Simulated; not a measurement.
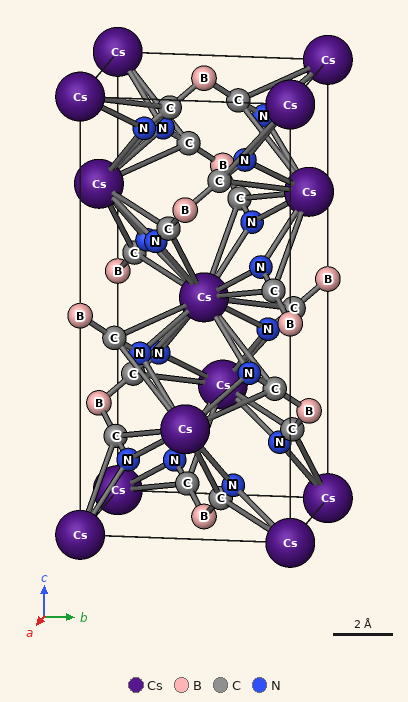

Fig. 1: The structure (ball-and-stick view of the cell 2 times as large as that of the calculation, set on its symmetry axes, seen slightly off an axis). An atom can appear more than once, as a periodic image.

CsBC$_{4}$N$_{4}$: field-gradient calculation

System: CsBC$_{4}$N$_{4}$ (I4₁/a, 20 atoms in the cell).
Method: DFT, PBE, plane waves, PAW, no spin polarisation.

### Input file
```yaml
crystal:
  lattice:
    - [-3.65, 3.65, 7.67]
    - [3.65, -3.65, 7.67]
    - [3.65, 3.65, -7.67]
  atoms:
    - { symbol: Cs, position: [0.75, 0.25, 0.5] }
    - { symbol: Cs, position: [0.0, 0.0, 0.0] }
    - { symbol: B, position: [0.25, 0.75, 0.5] }
    - { symbol: B, position: [0.5, 0.5, 0.0] }
    - { symbol: C, position: [0.2966907279, 0.8354960583, 0.749644711] }
    - { symbol: C, position: [0.5854960583, 0.3358513473, 0.0388053304] }
    - { symbol: C, position: [0.0858513473, 0.5470460169, 0.250355289] }
    - { symbol: C, position: [0.2970460169, 0.5466907279, 0.9611946696] }
    - { symbol: C, position: [0.4533092721, 0.4145039417, 0.750355289] }
    - { symbol: C, position: [0.1645039417, 0.9141486527, 0.4611946696] }
    - { symbol: C, position: [0.6641486527, 0.7029539831, 0.249644711] }
    - { symbol: C, position: [0.4529539831, 0.7033092721, 0.5388053304] }
    - { symbol: "N", position: [0.3342786805, 0.901081062, 0.9358156803] }
    - { symbol: "N", position: [0.651081062, 0.2152653816, 0.0668023815] }
    - { symbol: "N", position: [0.9652653816, 0.3984630002, 0.0641843197] }
    - { symbol: "N", position: [0.1484630002, 0.5842786805, 0.9331976185] }
    - { symbol: "N", position: [0.4157213195, 0.348918938, 0.5641843197] }
    - { symbol: "N", position: [0.098918938, 0.0347346184, 0.4331976185] }
    - { symbol: "N", position: [0.7847346184, 0.8515369998, 0.4358156803] }
    - { symbol: "N", position: [0.6015369998, 0.6657213195, 0.5668023815] }
kpoints:
  mp_grid: { grid: [6, 6, 6], shift: [0.5, 0.5, 0.5] }
scf:
  occupations: { method: fermi_dirac, width: 0.05 }
hamiltonian:
  xc: pbe
  pseudopotentials: { kind: paw }
output:
  forces: true
  stress: true
  populations: true
  efg:
    quadrupole_moments_barn: { Cs: -0.00343, B: 0.04059, "N": 0.02044 }
    contact_densities: true
```

Launch command:
```bash
dft run input.yaml --threads 2 --pin off --max-ram 5120MiB --backend cpu --events-out ev --progress --plain --runs-dir out
```

### Log
```
Cs: output.efg is read without spin–orbit coupling, which moves field gradients at and beside such atoms by some per cent and up to a factor of two; PAW files take it under magnetization.noncollinear and magnetization.spin_orbit
Engine: dft, x86_64-unknown-linux-gnu
Pseudopotentials: kind: paw
Pseudopotential: Cs, paw, valence charge 9, recommended cutoff 420 eV (normal), Cs.paw
Pseudopotential: B, paw, valence charge 3, recommended cutoff 420 eV (normal), B.paw
Pseudopotential: C, paw, valence charge 4, recommended cutoff 420 eV (normal), C.paw
Pseudopotential: N, paw, valence charge 5, recommended cutoff 420 eV (normal), N.paw
Functional definition: PBE
  parameter kappa = 0.804
  parameter beta = 0.06672455060314922
  exchange = pbe_x(kappa = kappa, mu = beta*pi^2/3)
  correlation = pbe_c(beta = beta)
Crystal: 20 atoms, lattice volume = 408.734 Å³
Basis set: ecut = 420 eV, 8025 PW (Γ), exchange–correlation on 128×128×128 points (8 copies of the dense FFT grid, shifted against one another)
Bands: 68, of which v1, the nominal top of the filled ones, is band 48 counted from 1 (47 counted from 0)
Symmetry: 8 space group operations
Space group: I41/a (ITA 88), of the structure as read, at distance tolerance 7.4e-5 Å
k-points: 35 of 216
Non-local potential: Cs, projectors of the file, l = 0: 3, l = 1: 2, l = 2: 2, l = 3: 2
Non-local potential: B, projectors of the file, l = 0: 2, l = 1: 2, l = 2: 1
Non-local potential: C, projectors of the file, l = 0: 2, l = 1: 2, l = 2: 1
Non-local potential: N, projectors of the file, l = 0: 2, l = 1: 2, l = 2: 1
PAW form: soft (Blöchl's): semilocal exchange-correlation on the pseudo side does not see the compensation charge
PAW one-centre angular grid: Cs, 194 points (default); XC on 64 Gauss nodes
PAW one-centre angular grid: B, 110 points (default); XC on 64 Gauss nodes
PAW one-centre angular grid: C, 110 points (default); XC on 64 Gauss nodes
PAW one-centre angular grid: N, 110 points (default); XC on 64 Gauss nodes
Initial density: superposition of atomic densities (neutral atoms: chi_scale 0, normalization atom), corrected by the library's trained network
Initial wavefunctions: pseudopotential atomic-orbital guess
Functional: x = pbe(κ = 0.804, μ = 0.2195149727645171), c = pbe(β = 0.06672455060314922)
SCF iter   1: F=—  HF=-16733.073263 eV  |F-HF|=—  |Δ(HF+E_count)|=         —  Δρ=2.17e-3  dr2=2.22e-2  ethr=1.77e-3  ⟨swp⟩=8.5  Hψ=12355  notcnv=0  defer=35
preconditioner: auto → Resta (q_TF=auto, 2.143 Å⁻¹)  ε∞=3.0  [insulator: Δε(μ)=6.291 eV  Ē_g=12.734 eV  σ=0.050 eV  W_gap=1.00  n_scr=68 (ndim 8)  ℏωp=18.0 eV  f_vac=0.174  D(μ)=0.00/eV (n_scr^D=0)  ε∞_Penn≈3.0]
SCF iter   2: F=—  HF=-16733.099804 eV  |F-HF|=—  |Δ(HF+E_count)|=   2.65e-2  Δρ=1.36e-3  dr2=5.92e-3  ethr=2.32e-5  ⟨swp⟩=2.0  Hψ=4311  notcnv=0  defer=237
SCF iter   3: F=—  HF=-16733.105465 eV  |F-HF|=—  |Δ(HF+E_count)|=   5.66e-3  Δρ=6.50e-4  dr2=1.98e-3  ethr=6.16e-6  ⟨swp⟩=2.0  Hψ=3478  notcnv=0  defer=237
SCF iter   4: F=—  HF=-16733.107656 eV  |F-HF|=—  |Δ(HF+E_count)|=   2.19e-3  Δρ=1.53e-4  dr2=1.16e-4  ethr=2.06e-6  ⟨swp⟩=2.0  Hψ=3166  notcnv=0  defer=237
SCF iter   5: F=—  HF=-16733.107792 eV  |F-HF|=—  |Δ(HF+E_count)|=   1.36e-4  Δρ=4.21e-5  dr2=9.02e-6  ethr=1.20e-7  ⟨swp⟩=2.0  Hψ=3134  notcnv=0  defer=237
SCF iter   6: F=—  HF=-16733.107944 eV  |F-HF|=—  |Δ(HF+E_count)|=   1.53e-4  Δρ=9.31e-6  dr2=5.82e-7  ethr=9.40e-9  ⟨swp⟩=2.0  Hψ=3397  notcnv=0  defer=237
SCF iter   7: F=-16733.107945 eV  HF=-16733.107945 eV  |F-HF|=1.21e-8  |Δ(HF+E_count)|=   2.41e-7  Δρ=2.35e-6  dr2=2.75e-8  ethr=1.04e-10  ⟨swp⟩=13.3  Hψ=13605  notcnv=0
SCF 1 converged in 7 iterations: F = -16733.107945 eV  dr2 = 2.75e-8
  greatest PAW one-centre occupation: 0.925 electrons in one spin orbital (limit 2), on the Cs atom at site 1 (counted from 0), in its partial waves of l = 0
```

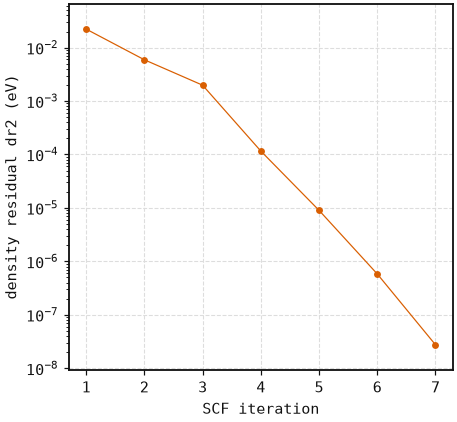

Fig. 2: Convergence of the self-consistent field: density residual dr2 against the SCF iteration. The residual falls at every step.

```
SCF converged after 7 iterations
Free energy (F): -16733.107945 eV
Harris-Foulkes:  -16733.107945 eV  (|F-HF|=1.21e-8)
Internal energy: -16733.107945 eV  (E = F + TS)
E sigma→0 (E₀):  -16733.107945 eV
Fermi energy:    1.335298 eV
--- Per-component energies (eV) ---
  E_band       = -648.870480
  E_kinetic    = 2099.492878
  E_local      = -5301.595428  (includes V_loc(G=0)·N_el)
  E_nonlocal   = 690.156696
  E_hartree    = 1749.769397
  E_xc         = -1255.192785
  E_vxc        = -1382.964717  (∫ρ·V_xc dr)
  E_paw        = -12102.986567  (= ΣΔE_a)
  E_vpaw       = -253.498287  (= ΣTr[D̂ρ^β])
  E_aug_tail   = 0.000813  (compensation charges beyond the density's cutoff)
  E_ewald      = -2612.752948
  E_smearing   = -0.000000  (= −TS)
  E_closure    = 0.000000  (closes the sum)
  Σ components = -16733.107945   (vs F -16733.107945, Δ=0.00e0)
--- Forces (eV/Å), atoms counted from 1 ---
  atom   1  Cs     0.00000000    -0.00000000     0.00000000
  atom   2  Cs     0.00000000     0.00000000     0.00000000
  atom   3  B      0.00000000     0.00000000     0.00000000
  atom   4  B      0.00000000     0.00000000     0.00000000
  atom   5  C      0.01055070     0.01239346    -0.01297791
  atom   6  C     -0.01239346     0.01055070    -0.01297791
  atom   7  C     -0.01055070    -0.01239346    -0.01297791
  atom   8  C      0.01239346    -0.01055070    -0.01297791
  atom   9  C     -0.01055070    -0.01239346     0.01297791
  atom  10  C      0.01239346    -0.01055070     0.01297791
  atom  11  C      0.01055070     0.01239346     0.01297791
  atom  12  C     -0.01239346     0.01055070     0.01297791
  atom  13  N     -0.00300981    -0.00240371     0.00567948
  atom  14  N      0.00240371    -0.00300981     0.00567948
  atom  15  N      0.00300981     0.00240371     0.00567948
  atom  16  N     -0.00240371     0.00300981     0.00567948
  atom  17  N      0.00300981     0.00240371    -0.00567948
  atom  18  N     -0.00240371     0.00300981    -0.00567948
  atom  19  N     -0.00300981    -0.00240371    -0.00567948
  atom  20  N      0.00240371    -0.00300981    -0.00567948
  max |Σ_I F_I| component: 2.60e-18 eV/Å
--- Stress (GPa, compression-positive) ---
        0.858038       0.000007       0.000000
       -0.000007       0.858038       0.000000
        0.000000       0.000000       0.803471
  P = ⅓ Tr σ = 0.8398 GPa (8.398 kbar)
--- PAW observables at the nuclei: V_zz in 10²¹ V/m², potentials from the cell's mean, atoms counted from 1 ---
  atom   1  Cs V_zz =    -2.594205   η = 0.0000   by run symmetry: allowed   C_q = +0.2152 MHz
            electrostatic potential = -9369.642773 V   contact ρ = 1900599.946538 e/Å³
  atom   2  Cs V_zz =    -2.594205   η = 0.0000   by run symmetry: allowed   C_q = +0.2152 MHz
            electrostatic potential = -9369.642773 V   contact ρ = 1900599.946538 e/Å³
  atom   3  B  V_zz =    +0.011100   η = 0.0000   by run symmetry: allowed   C_q = +0.0109 MHz
            electrostatic potential = -317.236243 V   contact ρ = 485.522346 e/Å³
  atom   4  B  V_zz =    +0.011100   η = 0.0000   by run symmetry: allowed   C_q = +0.0109 MHz
            electrostatic potential = -317.236243 V   contact ρ = 485.522346 e/Å³
  atom   5  C  V_zz =    -4.445688   η = 0.0292   by run symmetry: allowed
            electrostatic potential = -408.733069 V   contact ρ = 870.483039 e/Å³
  atom   6  C  V_zz =    -4.445688   η = 0.0292   by run symmetry: allowed
            electrostatic potential = -408.733069 V   contact ρ = 870.483039 e/Å³
  atom   7  C  V_zz =    -4.445688   η = 0.0292   by run symmetry: allowed
            electrostatic potential = -408.733069 V   contact ρ = 870.483039 e/Å³
  atom   8  C  V_zz =    -4.445688   η = 0.0292   by run symmetry: allowed
            electrostatic potential = -408.733069 V   contact ρ = 870.483039 e/Å³
  atom   9  C  V_zz =    -4.445688   η = 0.0292   by run symmetry: allowed
            electrostatic potential = -408.733069 V   contact ρ = 870.483039 e/Å³
  atom  10  C  V_zz =    -4.445688   η = 0.0292   by run symmetry: allowed
            electrostatic potential = -408.733069 V   contact ρ = 870.483039 e/Å³
  atom  11  C  V_zz =    -4.445688   η = 0.0292   by run symmetry: allowed
            electrostatic potential = -408.733069 V   contact ρ = 870.483039 e/Å³
  atom  12  C  V_zz =    -4.445688   η = 0.0292   by run symmetry: allowed
            electrostatic potential = -408.733069 V   contact ρ = 870.483039 e/Å³
  atom  13  N  V_zz =    -8.388291   η = 0.0147   by run symmetry: allowed   C_q = -4.1458 MHz
            electrostatic potential = -508.183751 V   contact ρ = 1418.613490 e/Å³
  atom  14  N  V_zz =    -8.388291   η = 0.0147   by run symmetry: allowed   C_q = -4.1458 MHz
            electrostatic potential = -508.183751 V   contact ρ = 1418.613490 e/Å³
  atom  15  N  V_zz =    -8.388291   η = 0.0147   by run symmetry: allowed   C_q = -4.1458 MHz
            electrostatic potential = -508.183751 V   contact ρ = 1418.613490 e/Å³
  atom  16  N  V_zz =    -8.388291   η = 0.0147   by run symmetry: allowed   C_q = -4.1458 MHz
            electrostatic potential = -508.183751 V   contact ρ = 1418.613490 e/Å³
  atom  17  N  V_zz =    -8.388291   η = 0.0147   by run symmetry: allowed   C_q = -4.1458 MHz
            electrostatic potential = -508.183751 V   contact ρ = 1418.613490 e/Å³
  atom  18  N  V_zz =    -8.388291   η = 0.0147   by run symmetry: allowed   C_q = -4.1458 MHz
            electrostatic potential = -508.183751 V   contact ρ = 1418.613490 e/Å³
  atom  19  N  V_zz =    -8.388291   η = 0.0147   by run symmetry: allowed   C_q = -4.1458 MHz
            electrostatic potential = -508.183751 V   contact ρ = 1418.613490 e/Å³
  atom  20  N  V_zz =    -8.388291   η = 0.0147   by run symmetry: allowed   C_q = -4.1458 MHz
            electrostatic potential = -508.183751 V   contact ρ = 1418.613490 e/Å³
--- Band table (eV; the first three rows and the last of 35) ---
  k-point 0: bands = ["-18.8528", "-18.8374", "-16.5955", "-16.5019", "-16.4076", "-16.3940", "-16.3929", "-16.3848", "-16.3819", "-16.3566", "-10.7454", "-10.6905", "-6.5699", "-6.5504", "-6.5177", "-6.4614", "-6.4179", "-6.3975", "-5.8213", "-5.8003", "-5.7608", "-5.7580", "-5.7226", "-5.7081", "-3.2845", "-3.2511", "-3.1827", "-3.1667", "-2.9639", "-2.9328", "-2.8570", "-2.7877", "-2.7726", "-2.7451", "-2.7306", "-2.6576", "-2.3095", "-2.2498", "-2.2058", "-2.1674", "-2.1409", "-2.1299", "-2.1130", "-2.0688", "-2.0127", "-1.9578", "-1.8699", "-1.8482", "4.5285", "4.5370", "4.6012", "4.8721", "4.9194", "5.0086", "5.0284", "5.0873", "5.1755", "5.2217", "6.0631", "6.6441", "6.8274", "6.9279", "6.9440", "7.0330", "7.1745", "7.3008", "7.4191", "7.6728"]
  k-point 1: bands = ["-18.8493", "-18.8405", "-16.5822", "-16.5257", "-16.4040", "-16.3968", "-16.3901", "-16.3834", "-16.3735", "-16.3604", "-10.7349", "-10.7027", "-6.5570", "-6.5188", "-6.5082", "-6.4659", "-6.4312", "-6.3621", "-5.8725", "-5.8266", "-5.7928", "-5.7661", "-5.7192", "-5.7046", "-3.2541", "-3.1921", "-3.1427", "-3.0690", "-2.9973", "-2.9307", "-2.8810", "-2.8201", "-2.7817", "-2.7188", "-2.7139", "-2.6865", "-2.3272", "-2.2524", "-2.2162", "-2.1933", "-2.1611", "-2.1361", "-2.1291", "-2.0681", "-2.0009", "-1.9408", "-1.8982", "-1.8636", "4.4996", "4.5337", "4.6647", "4.8535", "4.9465", "4.9926", "5.0238", "5.1302", "5.1560", "5.2204", "6.5699", "6.7001", "6.7995", "6.8377", "6.8696", "7.0457", "7.0717", "7.5262", "7.6074", "7.8097"]
  k-point 2: bands = ["-18.8448", "-18.8448", "-16.5558", "-16.5558", "-16.4011", "-16.4011", "-16.3864", "-16.3864", "-16.3650", "-16.3650", "-10.7191", "-10.7191", "-6.5293", "-6.5293", "-6.4839", "-6.4839", "-6.3754", "-6.3754", "-5.8743", "-5.8743", "-5.8119", "-5.8119", "-5.7066", "-5.7066", "-3.1485", "-3.1485", "-3.0814", "-3.0814", "-2.9490", "-2.9490", "-2.9157", "-2.9157", "-2.7698", "-2.7698", "-2.6775", "-2.6775", "-2.3334", "-2.3334", "-2.1854", "-2.1854", "-2.1466", "-2.1466", "-2.0753", "-2.0753", "-2.0031", "-2.0031", "-1.8841", "-1.8841", "4.5179", "4.5179", "4.7564", "4.7564", "4.9621", "4.9621", "5.0991", "5.0991", "5.1778", "5.1778", "6.7570", "6.7570", "6.8132", "6.8132", "6.9167", "6.9167", "7.4601", "7.4601", "7.7135", "7.7135"]
  k-point 34: bands = ["-18.8457", "-18.8445", "-16.5644", "-16.5556", "-16.4067", "-16.4065", "-16.3746", "-16.3735", "-16.3676", "-16.3655", "-10.7214", "-10.7168", "-6.5651", "-6.5490", "-6.4842", "-6.4652", "-6.3938", "-6.3839", "-5.8433", "-5.8414", "-5.7641", "-5.7592", "-5.7318", "-5.7286", "-3.3199", "-3.2346", "-3.0983", "-3.0595", "-3.0169", "-2.9783", "-2.8944", "-2.8796", "-2.7999", "-2.7722", "-2.6329", "-2.6100", "-2.2841", "-2.2837", "-2.2597", "-2.2116", "-2.1788", "-2.1447", "-2.0960", "-2.0728", "-1.9546", "-1.9544", "-1.8212", "-1.8048", "4.5447", "4.5719", "4.7223", "4.7467", "4.9037", "4.9558", "5.0460", "5.0526", "5.0716", "5.0777", "6.5499", "6.5657", "6.9014", "6.9168", "7.1074", "7.1344", "7.1711", "7.2009", "7.3235", "7.4667"]
--- Löwdin populations: 20 sites ---
  site symbol       q [e]
     0     Cs      8.1631
     1     Cs      8.1631
     2      B      3.1477
     3      B      3.1477
     4      C      3.8359
     5      C      3.8359
     6      C      3.8359
     7      C      3.8359
     8      C      3.8359
     9      C      3.8359
    10      C      3.8359
    11      C      3.8359
    12      N      5.2128
    13      N      5.2128
    14      N      5.2128
    15      N      5.2128
    16      N      5.2128
    17      N      5.2128
    18      N      5.2128
    19      N      5.2128
  spilling = 0.010298 (of n_electrons = 96.000000)
```

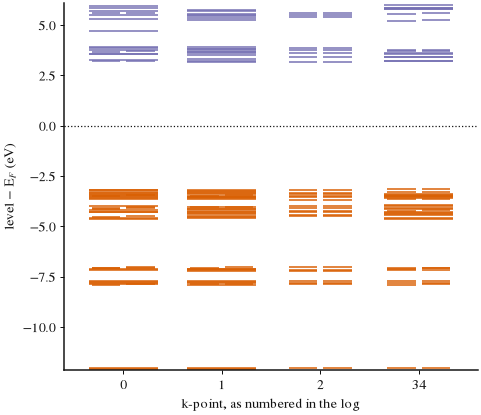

Fig. 3: Kohn–Sham levels near the Fermi level (dotted) at the few k-points that the log prints; levels within 0.02 eV of each other stand side by side. Among these points the highest filled and lowest empty levels are 6.30 eV apart; the gap on the full mesh, 6.27 eV, has an edge at a point that isn't printed.

### Summary

| quantity | value |
| --- | --- |
| outcome | converged |
| space group (tolerance 0.01 Å) | I4₁/a (88) |
| electrons treated | 96 |
| free energy | −16733.1079 eV |
| Fermi energy | 1.335 eV |
| gap on the k-point mesh | 6.27 eV |
| pressure | 0.84 GPa |
| field gradient V_zz (10²¹ V/m²) | Cs −2.59, Cs −2.59, B 0.0111, B 0.0111, C −4.45, C −4.45, C −4.45, C −4.45 (the first 8 of 20 sites) |
| largest force (length of the vector) | 0.021 eV/Å |
| hardware | 2 threads of Intel Xeon @ 2.50GHz (Skylake/Cascade Lake), 189 GiB of memory available, shared host |
| wall time | 93 s (CPU time 3 min) |
| peak memory | 1.3 GiB |

Settings chosen away from the usual ones: kpoints.mp_grid.shift = [0.5, 0.5, 0.5]. The source structure is a doubtful database entry. The program warns: the field gradients leave out spin–orbit coupling.
